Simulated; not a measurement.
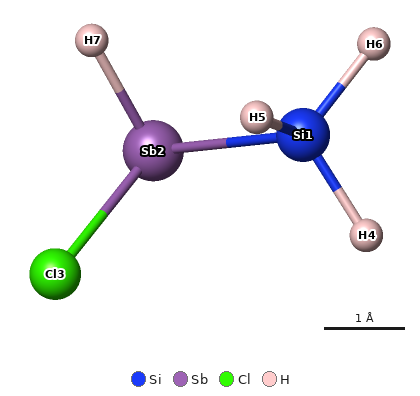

**Figure 1.** The input geometry (ball-and-stick view, seen at a tilt; atoms are numbered from 1 in the order of the input). Sticks mark near contacts. Bond lengths as drawn: Cl–Sb 2.37 Å, H–Sb 1.71 Å, H–Si 1.48 to 1.49 Å and Sb–Si 2.58 Å.

SiSbH4Cl: molecular dynamics

SiSbH4Cl, SMILES [SiH3][SbH][Cl], computed with RKS r2SCAN/def2-SVP.

The geometry comes from this level: PBE0-D4/def2-TZVP. Figures and captions count atoms from 1; the log counts them from 0 in places.

Input
```yaml
crystal:
  periodic: [false, false, false]
  atoms:
    - {symbol: Si, position_ang: [-0.883457, 0.421849, -0.104180]}
    - {symbol: Sb, position_ang: [0.790584, -1.473105, 0.431339]}
    - {symbol: Cl, position_ang: [2.230625, -0.853278, -1.343046]}
    - {symbol: H, position_ang: [-1.608270, 0.065811, -1.350308]}
    - {symbol: H, position_ang: [-0.169235, 1.710141, -0.278727]}
    - {symbol: H, position_ang: [-1.859442, 0.526168, 1.014920]}
    - {symbol: H, position_ang: [1.560393, -0.465586, 1.584401]}
basis:
  gaussian: {orbitals: def2-SVP}
hamiltonian: {xc: {name: r2SCAN}}
md: {timestep: 1 fs, n_steps: 50, ensemble: nvt_langevin, temperature: 300, initial_velocities: maxwell_boltzmann, friction: 0.01, seed: 429}
```

Command:
```bash
dft run in.yaml --threads 4 --pin off --events-out ev --progress --plain --max-ram 10444MiB
```

What the program printed
```
Functional definition: r2SCAN
  name "r2SCAN"
  cite "Furness, Kaplan, Ning, Perdew & Sun, J. Phys. Chem. Lett. 11, 8208 (2020) doi:10.1021/acs.jpclett.0c02405"
  cite "Furness, Kaplan, Ning, Perdew & Sun, J. Phys. Chem. Lett. 11, 9248 (2020) doi:10.1021/acs.jpclett.0c03077"
  parent r2scan
  parameter k0 = 0.174
  parameter k1 = 0.065
  parameter a1 = 4.9479
  exchange = r2scan_x(k0 = k0, k1 = k1, a1 = a1)
  correlation = r2scan_c
939 factors; their error is unknown
mean field evaluation 1: about -26997.5220 eV, gradient 1.4e1 eV
mean field evaluation 2: about -26997.0489 eV, gradient 1.9e1 eV
mean field evaluation 4: about -26998.2981 eV, gradient 1.0e0 eV
mean field evaluation 8: about -26998.2505 eV, gradient 2.5e-2 eV
mean field -26998.25053619 eV, -992.1674071335 hartree, gradient 7.0e-5 eV, S^2 0.000000; 0 other end points of the search recorded, 0 dependent functions left out
the calculation of the forces begins
reference -26998.25054553 eV, -992.1674074766 hartree; 29, 29 occupied and 53, 53 virtual orbitals, 939 factors
md step     0: t =     0.00 fs  T =   257.1 K  F+E_penalty+E_count = -26998.25053619 eV  E_kin = 0.232668 eV  (25 SCF iters)
these checks for a lower state are left out or cut short: starts, cluster_reference, orbital_swaps, neighbouring_geometries, increment
939 factors; their error is unknown
mean field evaluation 16: about -26998.2912 eV, gradient 1.6e-3 eV
mean field -26998.23923747 eV, -992.1669919133 hartree, gradient 2.2e-5 eV, S^2 0.000000; 0 other end points of the search recorded, 0 dependent functions left out
the calculation of the forces begins
reference -26998.23924680 eV, -992.1669922560 hartree; 29, 29 occupied and 53, 53 virtual orbitals, 939 factors
md step     1: t =     1.00 fs  T =   255.2 K  F+E_penalty+E_count = -26998.23923747 eV  E_kin = 0.230928 eV  (28 SCF iters)
[... from here on the SCF iterations and repeated set-up lines of each step are left out, up to the last step ...]
md step     2: t =     2.00 fs  T =   222.3 K  F+E_penalty+E_count = -26998.22388402 eV  E_kin = 0.201145 eV  (28 SCF iters)
md step     3: t =     3.00 fs  T =   222.6 K  F+E_penalty+E_count = -26998.20923110 eV  E_kin = 0.201441 eV  (29 SCF iters)
md step     4: t =     4.00 fs  T =   202.1 K  F+E_penalty+E_count = -26998.19804820 eV  E_kin = 0.182865 eV  (28 SCF iters)
md step     5: t =     5.00 fs  T =   219.2 K  F+E_penalty+E_count = -26998.19003620 eV  E_kin = 0.198377 eV  (28 SCF iters)
md step     6: t =     6.00 fs  T =   221.9 K  F+E_penalty+E_count = -26998.18222511 eV  E_kin = 0.200763 eV  (28 SCF iters)
md step     7: t =     7.00 fs  T =   218.8 K  F+E_penalty+E_count = -26998.16793083 eV  E_kin = 0.197942 eV  (28 SCF iters)
md step     8: t =     8.00 fs  T =   195.7 K  F+E_penalty+E_count = -26998.14746414 eV  E_kin = 0.177046 eV  (29 SCF iters)
md step     9: t =     9.00 fs  T =   157.1 K  F+E_penalty+E_count = -26998.12568288 eV  E_kin = 0.142114 eV  (30 SCF iters)
md step    10: t =    10.00 fs  T =   130.1 K  F+E_penalty+E_count = -26998.11173616 eV  E_kin = 0.117738 eV  (30 SCF iters)
md step    11: t =    11.00 fs  T =   136.8 K  F+E_penalty+E_count = -26998.11568021 eV  E_kin = 0.123784 eV  (30 SCF iters)
md step    12: t =    12.00 fs  T =   162.7 K  F+E_penalty+E_count = -26998.13416058 eV  E_kin = 0.147217 eV  (30 SCF iters)
md step    13: t =    13.00 fs  T =   192.5 K  F+E_penalty+E_count = -26998.15955700 eV  E_kin = 0.174184 eV  (28 SCF iters)
md step    14: t =    14.00 fs  T =   175.6 K  F+E_penalty+E_count = -26998.18188722 eV  E_kin = 0.158883 eV  (29 SCF iters)
md step    15: t =    15.00 fs  T =   189.4 K  F+E_penalty+E_count = -26998.19352246 eV  E_kin = 0.171346 eV  (28 SCF iters)
md step    16: t =    16.00 fs  T =   184.1 K  F+E_penalty+E_count = -26998.19139665 eV  E_kin = 0.166576 eV  (28 SCF iters)
md step    17: t =    17.00 fs  T =   167.2 K  F+E_penalty+E_count = -26998.18170418 eV  E_kin = 0.151309 eV  (26 SCF iters)
md step    18: t =    18.00 fs  T =   167.4 K  F+E_penalty+E_count = -26998.17957324 eV  E_kin = 0.151453 eV  (28 SCF iters)
md step    19: t =    19.00 fs  T =   176.3 K  F+E_penalty+E_count = -26998.19056591 eV  E_kin = 0.159523 eV  (27 SCF iters)
md step    20: t =    20.00 fs  T =   214.1 K  F+E_penalty+E_count = -26998.20576198 eV  E_kin = 0.193734 eV  (27 SCF iters)
md step    21: t =    21.00 fs  T =   201.4 K  F+E_penalty+E_count = -26998.20855398 eV  E_kin = 0.182225 eV  (28 SCF iters)
md step    22: t =    22.00 fs  T =   205.5 K  F+E_penalty+E_count = -26998.19350896 eV  E_kin = 0.185951 eV  (28 SCF iters)
md step    23: t =    23.00 fs  T =   175.3 K  F+E_penalty+E_count = -26998.16698635 eV  E_kin = 0.158585 eV  (28 SCF iters)
md step    24: t =    24.00 fs  T =   161.6 K  F+E_penalty+E_count = -26998.14379400 eV  E_kin = 0.146213 eV  (29 SCF iters)
md step    25: t =    25.00 fs  T =   151.0 K  F+E_penalty+E_count = -26998.13392341 eV  E_kin = 0.136642 eV  (29 SCF iters)
md step    26: t =    26.00 fs  T =   135.4 K  F+E_penalty+E_count = -26998.13864477 eV  E_kin = 0.122529 eV  (29 SCF iters)
md step    27: t =    27.00 fs  T =   138.0 K  F+E_penalty+E_count = -26998.14995562 eV  E_kin = 0.124897 eV  (30 SCF iters)
md step    28: t =    28.00 fs  T =   144.5 K  F+E_penalty+E_count = -26998.16174955 eV  E_kin = 0.130716 eV  (28 SCF iters)
md step    29: t =    29.00 fs  T =   141.5 K  F+E_penalty+E_count = -26998.16760818 eV  E_kin = 0.128003 eV  (28 SCF iters)
md step    30: t =    30.00 fs  T =   149.2 K  F+E_penalty+E_count = -26998.16746580 eV  E_kin = 0.134986 eV  (28 SCF iters)
md step    31: t =    31.00 fs  T =   131.4 K  F+E_penalty+E_count = -26998.16682203 eV  E_kin = 0.118913 eV  (28 SCF iters)
md step    32: t =    32.00 fs  T =   158.4 K  F+E_penalty+E_count = -26998.17434736 eV  E_kin = 0.143300 eV  (30 SCF iters)
md step    33: t =    33.00 fs  T =   176.2 K  F+E_penalty+E_count = -26998.19007998 eV  E_kin = 0.159472 eV  (29 SCF iters)
md step    34: t =    34.00 fs  T =   195.6 K  F+E_penalty+E_count = -26998.20511865 eV  E_kin = 0.176985 eV  (30 SCF iters)
md step    35: t =    35.00 fs  T =   212.7 K  F+E_penalty+E_count = -26998.20844777 eV  E_kin = 0.192461 eV  (31 SCF iters)
md step    36: t =    36.00 fs  T =   208.4 K  F+E_penalty+E_count = -26998.19785063 eV  E_kin = 0.188531 eV  (26 SCF iters)
md step    37: t =    37.00 fs  T =   181.6 K  F+E_penalty+E_count = -26998.18127008 eV  E_kin = 0.164283 eV  (30 SCF iters)
md step    38: t =    38.00 fs  T =   175.7 K  F+E_penalty+E_count = -26998.16857827 eV  E_kin = 0.158936 eV  (32 SCF iters)
md step    39: t =    39.00 fs  T =   157.2 K  F+E_penalty+E_count = -26998.16401583 eV  E_kin = 0.142269 eV  (31 SCF iters)
md step    40: t =    40.00 fs  T =   158.7 K  F+E_penalty+E_count = -26998.16524685 eV  E_kin = 0.143562 eV  (30 SCF iters)
md step    41: t =    41.00 fs  T =   155.6 K  F+E_penalty+E_count = -26998.16472594 eV  E_kin = 0.140829 eV  (30 SCF iters)
md step    42: t =    42.00 fs  T =   130.2 K  F+E_penalty+E_count = -26998.16264954 eV  E_kin = 0.117765 eV  (30 SCF iters)
md step    43: t =    43.00 fs  T =   135.7 K  F+E_penalty+E_count = -26998.16333370 eV  E_kin = 0.122757 eV  (30 SCF iters)
md step    44: t =    44.00 fs  T =   141.4 K  F+E_penalty+E_count = -26998.16431069 eV  E_kin = 0.127973 eV  (30 SCF iters)
md step    45: t =    45.00 fs  T =   152.2 K  F+E_penalty+E_count = -26998.16153459 eV  E_kin = 0.137674 eV  (31 SCF iters)
md step    46: t =    46.00 fs  T =   142.7 K  F+E_penalty+E_count = -26998.15563580 eV  E_kin = 0.129111 eV  (30 SCF iters)
md step    47: t =    47.00 fs  T =   136.0 K  F+E_penalty+E_count = -26998.15414878 eV  E_kin = 0.123024 eV  (30 SCF iters)
md step    48: t =    48.00 fs  T =   130.8 K  F+E_penalty+E_count = -26998.16047502 eV  E_kin = 0.118364 eV  (30 SCF iters)
md step    49: t =    49.00 fs  T =   155.5 K  F+E_penalty+E_count = -26998.16987790 eV  E_kin = 0.140711 eV  (30 SCF iters)
these checks for a lower state are left out or cut short: starts, cluster_reference, orbital_swaps, neighbouring_geometries, increment
939 factors; their error is unknown
mean field -26998.17663340 eV, -992.1646912560 hartree, gradient 8.3e-6 eV, S^2 0.000000; 0 other end points of the search recorded, 0 dependent functions left out
the calculation of the forces begins
reference -26998.17664270 eV, -992.1646915979 hartree; 29, 29 occupied and 53, 53 virtual orbitals, 939 factors
939 factors; their error is unknown
mean field -26998.17663340 eV, -992.1646912560 hartree, gradient 8.2e-6 eV, S^2 0.000000; 1 other end points of the search recorded, 0 dependent functions left out
the calculation of the forces begins
reference -26998.17664270 eV, -992.1646915979 hartree; 29, 29 occupied and 53, 53 virtual orbitals, 939 factors
md step    50: t =    50.00 fs  T =   172.5 K  F+E_penalty+E_count = -26998.17663340 eV  E_kin = 0.156045 eV  (26 SCF iters)
```

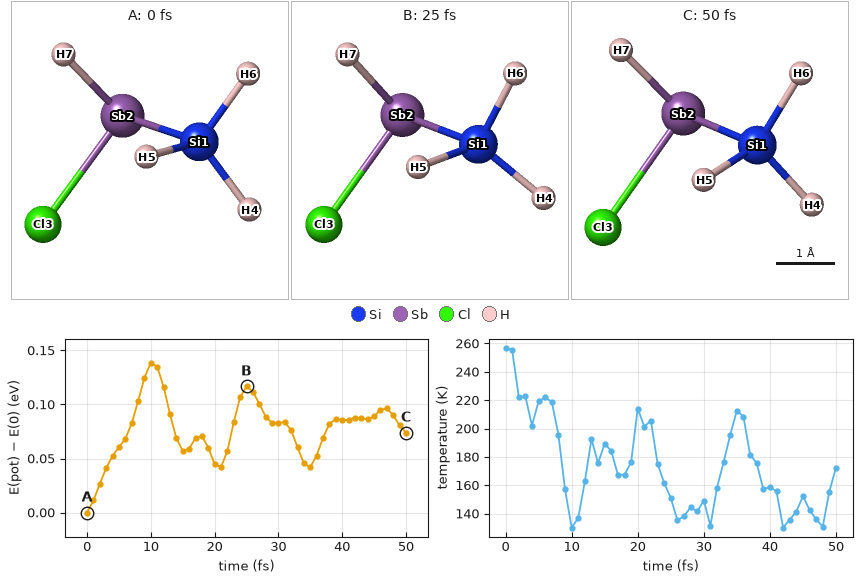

**Figure 2.** Frames of the molecular dynamics (ball-and-stick, seen at a tilt) above the curves, on which the letters mark them. The trajectory kept here has 51 frames over 50 fs. The temperature starts at 257 K, ranges from 130 to 257 K and averages 156 K over the second half. The potential energy ends 0.074 eV above its first value. After an unweighted best fit of the last frame on the first, the root-mean-square displacement is 0.17 Å.

```
Total energy: -26998.17664270 eV, -992.1646915979 hartree
Atom 0 at    -0.809961     0.493522    -0.181984 Å, force     0.147394     0.062475     0.853125 eV/Å
Atom 1 at     0.725230    -1.535521     0.460137 Å, force     0.367605     0.388156    -0.428921 eV/Å
Atom 2 at     2.294478    -0.774585    -1.282068 Å, force    -0.364009    -0.245504     0.422779 eV/Å
Atom 3 at    -1.531798     0.015815    -1.360201 Å, force    -0.396949    -0.161159    -0.432015 eV/Å
Atom 4 at     0.029379     1.664727    -0.605047 Å, force    -0.153472    -0.081245     0.279348 eV/Å
Atom 5 at    -1.800806     0.778471     0.963744 Å, force     0.477134     0.004747    -0.597256 eV/Å
Atom 6 at     1.515630    -0.681136     1.740431 Å, force    -0.077705     0.032531    -0.097060 eV/Å
Dipole moment:    -0.412122    -0.095399     0.384113 e Å
```

Trajectory as extended XYZ (Å, eV, eV/Å), 14 of the 51 frames kept, from step=0 to step=50
```
7
Properties=species:S:1:pos:R:3:forces:R:3 step=0 time_fs=0.0 energy=-26998.25054 temperature=257.1
Si   -0.8835    0.4218   -0.1042    0.0504  -0.0216   0.0136
Sb    0.7906   -1.4731    0.4313   -0.2684  -0.3335   0.3218
Cl    2.2306   -0.8533   -1.3430    0.2884   0.1414  -0.4072
H    -1.6083    0.0658   -1.3503   -0.0654  -0.0271  -0.1170
H    -0.1692    1.7101   -0.2787    0.0596   0.1286  -0.0207
H    -1.8594    0.5262    1.0149   -0.1014   0.0205   0.0978
H     1.5604   -0.4656    1.5844    0.0366   0.0919   0.1117
7
Properties=species:S:1:pos:R:3:forces:R:3 step=4 time_fs=4.0 energy=-26998.19805 temperature=202.1
Si   -0.8733    0.4388   -0.1120    0.3015  -0.3114   0.0962
Sb    0.7888   -1.4795    0.4321   -0.3872  -0.3061   0.3805
Cl    2.2246   -0.8496   -1.3246    0.4201   0.1494  -0.5997
H    -1.5786    0.1627   -1.3676   -0.3724  -0.3112  -0.3253
H    -0.1199    1.6633   -0.3856    0.2747   0.5314   0.1782
H    -1.8096    0.5427    1.0319   -0.2038   0.1573   0.1236
H     1.5917   -0.4755    1.5661   -0.0330   0.0905   0.1466
7
Properties=species:S:1:pos:R:3:forces:R:3 step=8 time_fs=8.0 energy=-26998.14746 temperature=195.7
Si   -0.8663    0.4542   -0.1194    0.3725   0.2386  -0.4096
Sb    0.7861   -1.4850    0.4358   -0.3206  -0.0833   0.6197
Cl    2.2214   -0.8410   -1.3072    0.4991   0.1551  -0.6704
H    -1.6092    0.2153   -1.4071   -0.0839  -0.2627   0.3367
H    -0.0251    1.6655   -0.4855   -0.2975  -0.1974   0.5252
H    -1.7835    0.5625    1.0729    0.0729   0.2570  -0.2838
H     1.6046   -0.4802    1.6027   -0.2425  -0.1073  -0.1177
7
Properties=species:S:1:pos:R:3:forces:R:3 step=12 time_fs=12.0 energy=-26998.13416 temperature=162.7
Si   -0.8588    0.4674   -0.1303    0.3047   0.2819  -0.4274
Sb    0.7838   -1.4892    0.4391   -0.4356  -0.0770   0.6201
Cl    2.2204   -0.8307   -1.2919    0.5666   0.1682  -0.7052
H    -1.6641    0.2334   -1.3975    0.1084  -0.2038   0.5010
H     0.0240    1.6587   -0.5129   -0.4393  -0.3320   0.5208
H    -1.7501    0.6094    1.0861    0.1366   0.2518  -0.3622
H     1.5880   -0.4959    1.6271   -0.2415  -0.0891  -0.1471
7
Properties=species:S:1:pos:R:3:forces:R:3 step=15 time_fs=15.0 energy=-26998.19352 temperature=189.4
Si   -0.8537    0.4761   -0.1374    0.0989  -0.3288  -0.0034
Sb    0.7813   -1.4914    0.4414   -0.6099  -0.1579   0.5071
Cl    2.2229   -0.8228   -1.2802    0.5983   0.1832  -0.7135
H    -1.7059    0.2230   -1.3398    0.0120  -0.2004   0.0910
H     0.0090    1.6284   -0.4760    0.0683   0.2942   0.1558
H    -1.7195    0.6723    1.0631   -0.0491   0.1926  -0.0170
H     1.5499   -0.4967    1.6288   -0.1185   0.0170  -0.0200
7
Properties=species:S:1:pos:R:3:forces:R:3 step=19 time_fs=19.0 energy=-26998.19057 temperature=176.3
Si   -0.8459    0.4842   -0.1438   -0.3245  -0.8335   0.5209
Sb    0.7770   -1.4942    0.4460   -0.6470  -0.1255   0.3727
Cl    2.2321   -0.8155   -1.2718    0.5228   0.1584  -0.6151
H    -1.7625    0.1878   -1.2686    0.0150  -0.1166  -0.2516
H     0.0024    1.6166   -0.4132    0.5352   0.8227  -0.2749
H    -1.7020    0.7716    1.0380   -0.0841   0.0363   0.1728
H     1.5040   -0.4757    1.6251   -0.0174   0.0583   0.0751
7
Properties=species:S:1:pos:R:3:forces:R:3 step=23 time_fs=23.0 energy=-26998.16699 temperature=175.3
Si   -0.8409    0.4881   -0.1509    0.3545   0.7890   0.7415
Sb    0.7721   -1.4968    0.4524   -0.5344   0.0459   0.2068
Cl    2.2446   -0.8093   -1.2712    0.3547   0.0844  -0.3969
H    -1.7984    0.1302   -1.2253    0.1084   0.0359  -0.3210
H     0.0562    1.7230   -0.3988   -0.5357  -0.7478  -0.1682
H    -1.7025    0.8829    1.0345    0.1927  -0.2430  -0.1612
H     1.4528   -0.4499    1.6307    0.0597   0.0355   0.0990
7
Properties=species:S:1:pos:R:3:forces:R:3 step=27 time_fs=27.0 energy=-26998.14996 temperature=138.0
Si   -0.8323    0.4925   -0.1551    0.1020   0.5391   0.1090
Sb    0.7655   -1.5029    0.4580   -0.2707   0.3900   0.2087
Cl    2.2594   -0.8061   -1.2724    0.1667   0.0015  -0.1752
H    -1.8104    0.0721   -1.2272    0.4160   0.2297  -0.0213
H     0.0370    1.7393   -0.4125   -0.4197  -0.7601  -0.2538
H    -1.6913    0.9372    0.9859   -0.0201  -0.2416   0.1792
H     1.4152   -0.4147    1.6430    0.0258  -0.1588  -0.0466
7
Properties=species:S:1:pos:R:3:forces:R:3 step=31 time_fs=31.0 energy=-26998.16682 temperature=131.4
Si   -0.8280    0.4977   -0.1576   -0.9346  -1.0496   0.1848
Sb    0.7583   -1.5091    0.4619   -0.1533   0.5289   0.1087
Cl    2.2687   -0.8049   -1.2750    0.0305  -0.0472  -0.0043
H    -1.7805    0.0505   -1.2459    0.3680   0.2137   0.0767
H    -0.0343    1.6541   -0.4692    0.6810   0.7488  -0.5123
H    -1.6972    0.9401    0.9710   -0.0490  -0.1969   0.2258
H     1.3863   -0.4145    1.6584    0.0574  -0.1977  -0.0795
7
Properties=species:S:1:pos:R:3:forces:R:3 step=35 time_fs=35.0 energy=-26998.20845 temperature=212.7
Si   -0.8285    0.4974   -0.1596   -0.0685   0.1242   0.6711
Sb    0.7493   -1.5160    0.4631   -0.0076   0.6257  -0.0407
Cl    2.2744   -0.8000   -1.2813   -0.1018  -0.1165   0.1647
H    -1.6879    0.0633   -1.2657   -0.3186  -0.1206  -0.3898
H    -0.0309    1.6787   -0.5896    0.1358  -0.0430   0.0097
H    -1.7135    0.9362    1.0047    0.2855  -0.2723  -0.3233
H     1.3746   -0.4380    1.6758    0.0752  -0.1975  -0.0917
7
Properties=species:S:1:pos:R:3:forces:R:3 step=38 time_fs=38.0 energy=-26998.16858 temperature=175.7
Si   -0.8294    0.4963   -0.1577    0.5967   0.7205  -0.1604
Sb    0.7430   -1.5221    0.4644    0.1453   0.7051  -0.1516
Cl    2.2812   -0.7944   -1.2856   -0.2149  -0.1797   0.3002
H    -1.6372    0.0688   -1.3187   -0.3253  -0.1268  -0.1226
H    -0.0080    1.7099   -0.6757   -0.3836  -0.7701   0.5276
H    -1.7030    0.9114    1.0059    0.1368  -0.1372  -0.2571
H     1.3819   -0.4658    1.6940    0.0450  -0.2119  -0.1361
7
Properties=species:S:1:pos:R:3:forces:R:3 step=42 time_fs=42.0 energy=-26998.16265 temperature=130.2
Si   -0.8277    0.5001   -0.1579    0.6478  -0.3720  -1.3607
Sb    0.7358   -1.5293    0.4645    0.1214   0.4982  -0.5241
Cl    2.2882   -0.7866   -1.2901   -0.3137  -0.2205   0.4251
H    -1.6013    0.0456   -1.3810   -0.0385   0.0386   0.4582
H    -0.0194    1.6605   -0.6932   -0.0818  -0.2038   0.4575
H    -1.6940    0.8436    0.9613   -0.4780   0.2294   0.4782
H     1.4029   -0.5498    1.7077    0.1429   0.0300   0.0659
7
Properties=species:S:1:pos:R:3:forces:R:3 step=46 time_fs=46.0 energy=-26998.15564 temperature=142.7
Si   -0.8186    0.4990   -0.1714   -0.5770  -1.2814   0.0983
Sb    0.7308   -1.5330    0.4635    0.1159   0.3179  -0.6937
Cl    2.2907   -0.7787   -1.2889   -0.3483  -0.2330   0.4458
H    -1.5623    0.0231   -1.3890   -0.1222   0.0009   0.2616
H    -0.0349    1.6046   -0.6473    0.6431   0.9490  -0.0147
H    -1.7555    0.8035    0.9720    0.1315   0.0716  -0.2706
H     1.4526   -0.6290    1.7157    0.1570   0.1749   0.1732
7
Properties=species:S:1:pos:R:3:forces:R:3 step=50 time_fs=50.0 energy=-26998.17663 temperature=172.5
Si   -0.8100    0.4935   -0.1820    0.1474   0.0625   0.8531
Sb    0.7252   -1.5355    0.4601    0.3676   0.3882  -0.4289
Cl    2.2945   -0.7746   -1.2821   -0.3640  -0.2455   0.4228
H    -1.5318    0.0158   -1.3602   -0.3969  -0.1612  -0.4320
H     0.0294    1.6647   -0.6050   -0.1535  -0.0812   0.2793
H    -1.8008    0.7785    0.9637    0.4771   0.0047  -0.5973
H     1.5156   -0.6811    1.7404   -0.0777   0.0325  -0.0971
```

Summary

| quantity | value |
| --- | --- |
| outcome | finished |
| mean temperature over the second half | 156 K |
| trajectory | 50 steps, 50 fs |
| ensemble | nvt_langevin |
| temperature in the input | 300 K |
| time step | 1 fs |
| potential energy (last step) | −26998.1766 eV |
| SCF solution under orbital rotations (last step) | stable |
| largest force (length of the vector) (last step) | 0.868 eV/Å |
| dipole moment (last step) | 2.74 D |
| hardware | 4 threads of AMD EPYC, 54 GiB of memory available, shared host |
| wall time | 31 s (CPU time 1.9 min) |
| peak memory | 0.38 GiB |

So short a trajectory is not equilibrated. The logged temperature at the start can lie below the typed one, since it is counted over all degrees of freedom. The mean temperature stays far from the 300 K of the thermostat over the second half: the run isn't equilibrated.
